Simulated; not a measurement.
# C₄H₁₀Cl₃NSi: a spread of methods and bases

How do the results and run time of C₄H₁₀Cl₃NSi respond when the settings are drawn wide?

The runs use an electronic-structure code, Gaussian basis; the settings change from run to run.

## 1. The relaxed structure

The geometry comes from an earlier relaxation with PBE0-D4 in a triple-zeta def2 set; it is a stationary point, not always the lowest conformer.

SMILES `CC(C)(C)N[Si](Cl)(Cl)Cl`, 19 atoms, charge 0, spin multiplicity 1.

Atoms are counted from 1 here; the program's logs count them from 0.

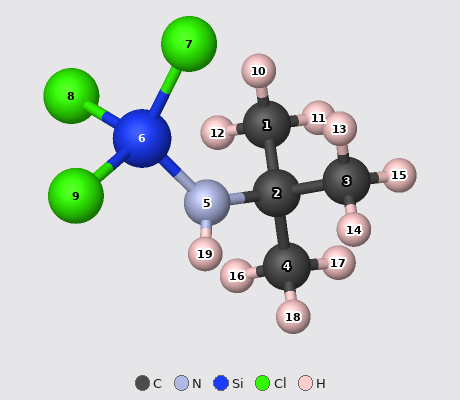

The structure; carbon dark grey, nitrogen light blue, silicon blue, chlorine green, hydrogen pink; atoms are numbered from 1 in the order of the file.

## 2. RPA/6-31G

Options: atoms shaken by 0.03 Å.

Contents of in.yaml:

```yaml
crystal:
  periodic: [false, false, false]
  atoms:
    - {symbol: C, position_ang: [-0.411003, -1.326338, 0.556310]}
    - {symbol: C, position_ang: [-0.139085, 0.170243, 0.471008]}
    - {symbol: C, position_ang: [1.135486, 0.509236, 1.190810]}
    - {symbol: C, position_ang: [-1.336137, 0.927861, 1.114020]}
    - {symbol: N, position_ang: [-0.071522, 0.468458, -0.896595]}
    - {symbol: Si, position_ang: [0.504769, -0.325139, -2.294363]}
    - {symbol: Cl, position_ang: [2.267531, -1.186090, -2.098054]}
    - {symbol: Cl, position_ang: [-0.738607, -1.799290, -2.883010]}
    - {symbol: Cl, position_ang: [0.652426, 1.006072, -3.824207]}
    - {symbol: H, position_ang: [0.494315, -1.928458, 0.128926]}
    - {symbol: H, position_ang: [-0.396028, -1.614687, 1.644880]}
    - {symbol: H, position_ang: [-1.297770, -1.648974, 0.098914]}
    - {symbol: H, position_ang: [2.010021, 0.075893, 0.786122]}
    - {symbol: H, position_ang: [1.383441, 1.622511, 1.083554]}
    - {symbol: H, position_ang: [1.034766, 0.267400, 2.234768]}
    - {symbol: H, position_ang: [-2.285769, 0.574989, 0.558572]}
    - {symbol: H, position_ang: [-1.433687, 0.652846, 2.172102]}
    - {symbol: H, position_ang: [-1.209831, 1.970358, 0.982019]}
    - {symbol: H, position_ang: [-0.070034, 1.523557, -1.084475]}
basis:
  gaussian: {orbitals: 6-31G}
hamiltonian: {xc: {name: r2SCAN}}
correlation: {method: rpa}
```

Started as:

```console
$ dft run in.yaml --threads 4 --pin off --events-out ev --progress --plain --max-ram 66560MiB --backend cpu
```

Output:

```text
Functional definition: r2SCAN
  name "r2SCAN"
  cite "Furness, Kaplan, Ning, Perdew & Sun, J. Phys. Chem. Lett. 11, 8208 (2020) doi:10.1021/acs.jpclett.0c02405"
  cite "Furness, Kaplan, Ning, Perdew & Sun, J. Phys. Chem. Lett. 11, 9248 (2020) doi:10.1021/acs.jpclett.0c03077"
  parent r2scan
  parameter k0 = 0.174
  parameter k1 = 0.065
  parameter a1 = 4.9479
  exchange = r2scan_x(k0 = k0, k1 = k1, a1 = a1)
  correlation = r2scan_c
1520 factors; integrals over basis functions are off by at most 1.6e-4 eV
mean field evaluation 1: about -51224.5469 eV, gradient 7.4e1 eV
mean field evaluation 2: about -51224.5263 eV, gradient 7.4e1 eV
mean field evaluation 4: about -51236.1017 eV, gradient 2.5e1 eV
mean field evaluation 8: about -51237.6657 eV, gradient 5.0e-1 eV
mean field evaluation 16: about -51237.6682 eV, gradient 1.9e-4 eV
mean field -51237.66816308 eV, -1882.9495748543 hartree, gradient 3.3e-6 eV, S^2 0.000000; 0 other end points of the search recorded, 0 dependent functions left out
25 core orbitals not correlated: weight in the atoms' cores, before any rotation towards them, 1.000 or more for the frozen orbitals, at most 0.000 for the correlated occupied ones
reference -51129.85011507 eV, -1878.9873346716 hartree; 28, 28 occupied and 64, 64 virtual orbitals, 1520 factors
Total energy: -51157.79264108 eV, -1880.0142035622 hartree
```

It took 7 s on 4 threads of AMD EPYC 7R13, shared host; peak memory 0.4 GiB.

## 3. r2SCANh/cc-pVTZ

Set apart from the defaults: coordinates scaled by 0.96, D4 dispersion.

Contents of in.yaml:

```yaml
crystal:
  periodic: [false, false, false]
  atoms:
    - {symbol: C, position_ang: [-0.347755, -1.298378, 0.571061]}
    - {symbol: C, position_ang: [-0.139944, 0.143602, 0.456888]}
    - {symbol: C, position_ang: [1.091216, 0.528254, 1.154140]}
    - {symbol: C, position_ang: [-1.283702, 0.850376, 1.034174]}
    - {symbol: N, position_ang: [-0.052350, 0.509270, -0.902195]}
    - {symbol: Si, position_ang: [0.461191, -0.303736, -2.197478]}
    - {symbol: Cl, position_ang: [2.216619, -1.154901, -1.970793]}
    - {symbol: Cl, position_ang: [-0.743518, -1.736137, -2.772010]}
    - {symbol: Cl, position_ang: [0.586054, 1.007862, -3.643593]}
    - {symbol: H, position_ang: [0.450689, -1.838308, 0.155938]}
    - {symbol: H, position_ang: [-0.414404, -1.565160, 1.582235]}
    - {symbol: H, position_ang: [-1.232174, -1.591718, 0.092547]}
    - {symbol: H, position_ang: [1.918173, 0.032411, 0.743612]}
    - {symbol: H, position_ang: [1.255739, 1.561393, 1.070531]}
    - {symbol: H, position_ang: [1.033144, 0.289966, 2.174336]}
    - {symbol: H, position_ang: [-2.169127, 0.583524, 0.540894]}
    - {symbol: H, position_ang: [-1.384469, 0.620969, 2.052331]}
    - {symbol: H, position_ang: [-1.160293, 1.890266, 0.951684]}
    - {symbol: H, position_ang: [-0.124926, 1.466128, -1.040253]}
basis:
  gaussian: {orbitals: cc-pVTZ}
hamiltonian: {xc: {name: r2SCANh}, dispersion: d4}
output: {forces: true}
```

Started as:

```console
$ dft run in.yaml --threads 4 --pin off --events-out ev --progress --plain --max-ram 66560MiB --backend cuda --devices 0, --max-vram 37GiB
```

Output (excerpt; [...] marks lines left out):

```text
Functional definition: r2SCANh
  name "r2SCANh"
  cite "Bursch, Neugebauer, Ehlert & Grimme, J. Chem. Phys. 156, 134105 (2022) doi:10.1063/5.0086040"
  cite "Furness, Kaplan, Ning, Perdew & Sun, J. Phys. Chem. Lett. 11, 8208 (2020) doi:10.1021/acs.jpclett.0c02405"
  cite "Furness, Kaplan, Ning, Perdew & Sun, J. Phys. Chem. Lett. 11, 9248 (2020) doi:10.1021/acs.jpclett.0c03077"
  parent r2scan
[...]
2525 factors; their error is unknown
[...]
mean field -51248.64524338 eV, -1883.3529751147 hartree, gradient 1.7e-5 eV, S^2 0.000000; 0 other end points of the search recorded, 0 dependent functions left out
[...]
reference -51248.64525583 eV, -1883.3529755723 hartree; 53, 53 occupied and 373, 373 virtual orbitals, 2525 factors
Total energy: -51248.85292991 eV, -1883.3606074541 hartree
Atom 0 at    -0.347755    -1.298378     0.571061 Å, force    -0.087199    -0.534694     0.098486 eV/Å
[...]
Atom 9 at     0.450689    -1.838308     0.155938 Å, force     1.156268    -0.868737    -0.585509 eV/Å
Atom 10 at    -0.414404    -1.565160     1.582235 Å, force    -0.106453    -0.468878     1.507799 eV/Å
Atom 11 at    -1.232174    -1.591718     0.092547 Å, force    -1.330536    -0.498577    -0.689170 eV/Å
Atom 12 at     1.918173     0.032411     0.743612 Å, force     1.284753    -0.720806    -0.567120 eV/Å
Atom 13 at     1.255739     1.561393     1.070531 Å, force     0.291772     1.553728    -0.100395 eV/Å
Atom 14 at     1.033144     0.289966     2.174336 Å, force    -0.020919    -0.333351     1.545346 eV/Å
Atom 15 at    -2.169127     0.583524     0.540894 Å, force    -1.369731    -0.370443    -0.715596 eV/Å
Atom 16 at    -1.384469     0.620969     2.052331 Å, force    -0.216878    -0.301767     1.544766 eV/Å
Atom 17 at    -1.160293     1.890266     0.951684 Å, force     0.142703     1.564711    -0.104902 eV/Å
Atom 18 at    -0.124926     1.466128    -1.040253 Å, force    -0.180971     1.991829    -0.265213 eV/Å
Dipole moment:    -0.134037     0.229054     0.499717 e Å
```

It took 11 s on 1 × H100 (card shared with other runs) with 4 threads of AMD EPYC 7R13, shared host; peak host memory 1.1 GiB.

Largest force 2.402 eV/Å, dipole 2.72 D.

## 4. B3LYP/6-31G*

This run has atoms shaken by 0.08 Å, a grid of angular degree 11, D4 dispersion.

Contents of in.yaml:

```yaml
crystal:
  periodic: [false, false, false]
  atoms:
    - {symbol: C, position_ang: [-0.445711, -1.426085, 0.479477]}
    - {symbol: C, position_ang: [-0.102538, 0.111297, 0.479476]}
    - {symbol: C, position_ang: [1.209655, 0.482635, 1.239741]}
    - {symbol: C, position_ang: [-1.335823, 0.903226, 1.201333]}
    - {symbol: N, position_ang: [-0.070748, 0.508565, -0.923909]}
    - {symbol: Si, position_ang: [0.384889, -0.360153, -2.374993]}
    - {symbol: Cl, position_ang: [2.218926, -1.238835, -1.962160]}
    - {symbol: Cl, position_ang: [-0.890507, -1.763044, -2.972922]}
    - {symbol: Cl, position_ang: [0.617832, 1.091753, -3.818941]}
    - {symbol: H, position_ang: [0.357252, -1.880492, 0.175513]}
    - {symbol: H, position_ang: [-0.497070, -1.687581, 1.725456]}
    - {symbol: H, position_ang: [-1.315715, -1.618991, -0.026980]}
    - {symbol: H, position_ang: [2.084882, 0.006370, 0.778915]}
    - {symbol: H, position_ang: [1.505460, 1.725038, 1.222609]}
    - {symbol: H, position_ang: [1.063320, 0.355188, 2.210150]}
    - {symbol: H, position_ang: [-2.279687, 0.590767, 0.481585]}
    - {symbol: H, position_ang: [-1.528445, 0.711915, 2.132866]}
    - {symbol: H, position_ang: [-1.268347, 2.017693, 1.254471]}
    - {symbol: H, position_ang: [-0.115856, 1.467496, -1.067187]}
basis:
  gaussian: {orbitals: "6-31G*", final_grid: {core_spheres: 5, valence_spheres: 4, degree: 11}}
hamiltonian: {xc: {name: B3LYP}, dispersion: d4}
output: {forces: true}
```

Started as:

```console
$ dft run in.yaml --threads 4 --pin off --events-out ev --progress --plain --max-ram 66560MiB --backend cpu
```

Output (excerpt; [...] marks lines left out):

```text
Functional definition: B3LYP
  name "B3LYP"
  cite "Stephens, Devlin, Chabalowski & Frisch, J. Phys. Chem. 98, 11623 (1994) doi:10.1021/j100096a001"
  cite "Becke, Phys. Rev. A 38, 3098 (1988) doi:10.1103/PhysRevA.38.3098"
  cite "Lee, Yang & Parr, Phys. Rev. B 37, 785 (1988) doi:10.1103/PhysRevB.37.785"
  cite "Vosko, Wilk & Nusair, Can. J. Phys. 58, 1200 (1980) doi:10.1139/p80-159"
[...]
1693 factors; integrals over basis functions are off by at most 7.7e-4 eV
[...]
mean field -51249.06439753 eV, -1883.3683787458 hartree, gradient 3.4e-5 eV, S^2 0.000000; 0 other end points of the search recorded, 0 dependent functions left out
[...]
reference -51249.06490674 eV, -1883.3683974587 hartree; 53, 53 occupied and 118, 118 virtual orbitals, 1693 factors
Total energy: -51250.16879323 eV, -1883.4089645391 hartree
[...]
Atom 9 at     0.357252    -1.880492     0.175513 Å, force     4.518930    -3.330862    -2.131058 eV/Å
Atom 10 at    -0.497070    -1.687581     1.725456 Å, force    -0.286555     0.257425    -3.504109 eV/Å
Atom 11 at    -1.315715    -1.618991    -0.026980 Å, force    -2.256963    -0.651431    -1.070159 eV/Å
Atom 12 at     2.084882     0.006370     0.778915 Å, force    -0.182641    -0.209114     0.481457 eV/Å
Atom 13 at     1.505460     1.725038     1.222609 Å, force    -1.120509    -3.174845    -0.442684 eV/Å
Atom 14 at     1.063320     0.355188     2.210150 Å, force    -0.202039    -1.343441     4.660298 eV/Å
Atom 15 at    -2.279687     0.590767     0.481585 Å, force     1.994239     0.987119     2.085894 eV/Å
Atom 16 at    -1.528445     0.711915     2.132866 Å, force    -0.899323    -2.334407     5.578616 eV/Å
Atom 17 at    -1.268347     2.017693     1.254471 Å, force     0.274991    -0.524779    -0.831054 eV/Å
Atom 18 at    -0.115856     1.467496    -1.067187 Å, force    -0.108103     2.310132    -0.258834 eV/Å
Dipole moment:    -0.197182     0.153727     0.436006 e Å
```

Wall time 4.9 s (4 threads of AMD EPYC 7R13, shared host); peak memory 0.63 GiB.

Largest force 8.772 eV/Å, dipole 2.41 D.

## 5. rPW86-PBE/aug-cc-pVDZ

Contents of in.yaml:

```yaml
crystal:
  periodic: [false, false, false]
  atoms:
    - {symbol: C, position_ang: [-0.362245, -1.352477, 0.594855]}
    - {symbol: C, position_ang: [-0.145775, 0.149586, 0.475925]}
    - {symbol: C, position_ang: [1.136683, 0.550264, 1.202230]}
    - {symbol: C, position_ang: [-1.337190, 0.885808, 1.077265]}
    - {symbol: N, position_ang: [-0.054532, 0.530489, -0.939786]}
    - {symbol: Si, position_ang: [0.480407, -0.316392, -2.289039]}
    - {symbol: Cl, position_ang: [2.308978, -1.203022, -2.052909]}
    - {symbol: Cl, position_ang: [-0.774498, -1.808476, -2.887511]}
    - {symbol: Cl, position_ang: [0.610473, 1.049856, -3.795410]}
    - {symbol: H, position_ang: [0.469468, -1.914905, 0.162436]}
    - {symbol: H, position_ang: [-0.431671, -1.630375, 1.648162]}
    - {symbol: H, position_ang: [-1.283515, -1.658040, 0.096403]}
    - {symbol: H, position_ang: [1.998097, 0.033761, 0.774596]}
    - {symbol: H, position_ang: [1.308061, 1.626451, 1.115136]}
    - {symbol: H, position_ang: [1.076192, 0.302048, 2.264933]}
    - {symbol: H, position_ang: [-2.259508, 0.607838, 0.563432]}
    - {symbol: H, position_ang: [-1.442155, 0.646843, 2.137845]}
    - {symbol: H, position_ang: [-1.208638, 1.969027, 0.991337]}
    - {symbol: H, position_ang: [-0.130131, 1.527217, -1.083597]}
basis:
  gaussian: {orbitals: aug-cc-pVDZ}
hamiltonian: {xc: {name: rPW86-PBE}}
output: {forces: true}
```

Started as:

```console
$ dft run in.yaml --threads 4 --pin off --events-out ev --progress --plain --max-ram 66560MiB --backend cuda --devices 0, --max-vram 37GiB
```

Output (excerpt; [...] marks lines left out):

```text
Functional definition: rPW86-PBE
  name "rPW86-PBE"
  cite "Murray, Lee & Langreth, J. Chem. Theory Comput. 5, 2754 (2009) doi:10.1021/ct900365q"
  cite "Perdew, Burke & Ernzerhof, Phys. Rev. Lett. 77, 3865 (1996) doi:10.1103/PhysRevLett.77.3865"
  parent pbe
[...]
3114 factors; their error is unknown
[...]
mean field -51304.54193631 eV, -1885.4071406917 hartree, gradient 2.8e-5 eV, S^2 0.000000; 0 other end points of the search recorded, 0 dependent functions left out
[...]
reference -51304.54219508 eV, -1885.4071502014 hartree; 53, 53 occupied and 260, 260 virtual orbitals, 3114 factors
Total energy: -51304.54219508 eV, -1885.4071502014 hartree
Atom 0 at    -0.362245    -1.352477     0.594855 Å, force    -0.020764    -0.181932    -0.004865 eV/Å
Atom 1 at    -0.145775     0.149586     0.475925 Å, force    -0.000620    -0.076832     0.250775 eV/Å
[...]
Atom 9 at     0.469468    -1.914905     0.162436 Å, force     0.244853    -0.205515    -0.113967 eV/Å
Atom 10 at    -0.431671    -1.630375     1.648162 Å, force    -0.026897    -0.110269     0.345721 eV/Å
Atom 11 at    -1.283515    -1.658040     0.096403 Å, force    -0.301313    -0.124512    -0.146468 eV/Å
Atom 12 at     1.998097     0.033761     0.774596 Å, force     0.297953    -0.158948    -0.120957 eV/Å
Atom 13 at     1.308061     1.626451     1.115136 Å, force     0.075458     0.358633    -0.018223 eV/Å
Atom 14 at     1.076192     0.302048     2.264933 Å, force    -0.006198    -0.077948     0.365658 eV/Å
Atom 15 at    -2.259508     0.607838     0.563432 Å, force    -0.325029    -0.075949    -0.156517 eV/Å
Atom 16 at    -1.442155     0.646843     2.137845 Å, force    -0.045972    -0.071244     0.362827 eV/Å
Atom 17 at    -1.208638     1.969027     0.991337 Å, force     0.019643     0.367400    -0.019263 eV/Å
Atom 18 at    -0.130131     1.527217    -1.083597 Å, force    -0.023752     0.438085    -0.085690 eV/Å
Dipole moment:    -0.147739     0.229760     0.546125 e Å
```

Wall time 16 s (1 × H100 (card shared with other runs) with 4 threads of AMD EPYC 7R13, shared host); peak host memory 0.99 GiB.

Largest force 1.175 eV/Å, dipole 2.93 D.

## 6. rPW86-PBE/pcseg-2

Options: atoms shaken by 0.03 Å, finite nuclei.

Contents of in.yaml:

```yaml
crystal:
  periodic: [false, false, false]
  atoms:
    - {symbol: C, position_ang: [-0.352607, -1.323520, 0.588575]}
    - {symbol: C, position_ang: [-0.148194, 0.124805, 0.479661]}
    - {symbol: C, position_ang: [1.149409, 0.574362, 1.214176]}
    - {symbol: C, position_ang: [-1.369958, 0.898585, 1.081261]}
    - {symbol: N, position_ang: [-0.095462, 0.541755, -0.950649]}
    - {symbol: Si, position_ang: [0.461379, -0.290253, -2.305715]}
    - {symbol: Cl, position_ang: [2.307543, -1.238979, -2.028227]}
    - {symbol: Cl, position_ang: [-0.767614, -1.852040, -2.942019]}
    - {symbol: Cl, position_ang: [0.586748, 1.054099, -3.776656]}
    - {symbol: H, position_ang: [0.415228, -1.887269, 0.164653]}
    - {symbol: H, position_ang: [-0.411041, -1.582323, 1.629460]}
    - {symbol: H, position_ang: [-1.269849, -1.691441, 0.075298]}
    - {symbol: H, position_ang: [1.960964, -0.000694, 0.778333]}
    - {symbol: H, position_ang: [1.302683, 1.592594, 1.114969]}
    - {symbol: H, position_ang: [1.146780, 0.328392, 2.322409]}
    - {symbol: H, position_ang: [-2.261256, 0.621972, 0.510447]}
    - {symbol: H, position_ang: [-1.403872, 0.645370, 2.199585]}
    - {symbol: H, position_ang: [-1.215138, 1.942337, 0.961506]}
    - {symbol: H, position_ang: [-0.183522, 1.487202, -1.081251]}
basis:
  gaussian: {orbitals: pcseg-2, nuclear_model: gaussian}
hamiltonian: {xc: {name: rPW86-PBE}}
output: {forces: true}
```

Launched as before.

Output (excerpt; [...] marks lines left out):

```text
Functional definition: rPW86-PBE
  name "rPW86-PBE"
  cite "Murray, Lee & Langreth, J. Chem. Theory Comput. 5, 2754 (2009) doi:10.1021/ct900365q"
  cite "Perdew, Burke & Ernzerhof, Phys. Rev. Lett. 77, 3865 (1996) doi:10.1103/PhysRevLett.77.3865"
  parent pbe
[...]
2380 factors; their error is unknown
[...]
mean field -51308.46639495 eV, -1885.5513618866 hartree, gradient 2.6e-5 eV, S^2 0.000000; 0 other end points of the search recorded, 0 dependent functions left out
[...]
reference -51308.46655384 eV, -1885.5513677259 hartree; 53, 53 occupied and 373, 373 virtual orbitals, 2380 factors
Total energy: -51308.46655384 eV, -1885.5513677259 hartree
Atom 0 at    -0.352607    -1.323520     0.588575 Å, force    -1.928515    -0.949798     0.079937 eV/Å
Atom 1 at    -0.148194     0.124805     0.479661 Å, force    -0.417925     2.285907     0.180859 eV/Å
[...]
Atom 9 at     0.415228    -1.887269     0.164653 Å, force     1.674320    -0.967059    -0.671377 eV/Å
Atom 10 at    -0.411041    -1.582323     1.629460 Å, force    -0.119510    -0.344761     0.655141 eV/Å
Atom 11 at    -1.269849    -1.691441     0.075298 Å, force     0.222822     0.411861     0.383832 eV/Å
Atom 12 at     1.960964    -0.000694     0.778333 Å, force     0.471555     0.129508    -0.073825 eV/Å
Atom 13 at     1.302683     1.592594     1.114969 Å, force     0.436605     2.174747    -0.311793 eV/Å
Atom 14 at     1.146780     0.328392     2.322409 Å, force    -0.242898     0.188177    -1.056495 eV/Å
Atom 15 at    -2.261256     0.621972     0.510447 Å, force    -0.195718    -0.104457     0.424963 eV/Å
Atom 16 at    -1.403872     0.645370     2.199585 Å, force    -0.422735     0.387935    -1.435215 eV/Å
Atom 17 at    -1.215138     1.942337     0.961506 Å, force     0.136773     1.192164     0.049295 eV/Å
Atom 18 at    -0.183522     1.487202    -1.081251 Å, force    -0.298229     2.853117    -0.309898 eV/Å
Dipole moment:    -0.139407     0.337911     0.517015 e Å
```

Wall time 19 s (1 × H100 (card shared with other runs) with 4 threads of AMD EPYC 7R13, shared host); peak host memory 0.99 GiB.

Largest force 2.938 eV/Å, dipole 3.04 D.

(Continued in part 2 of 2.)
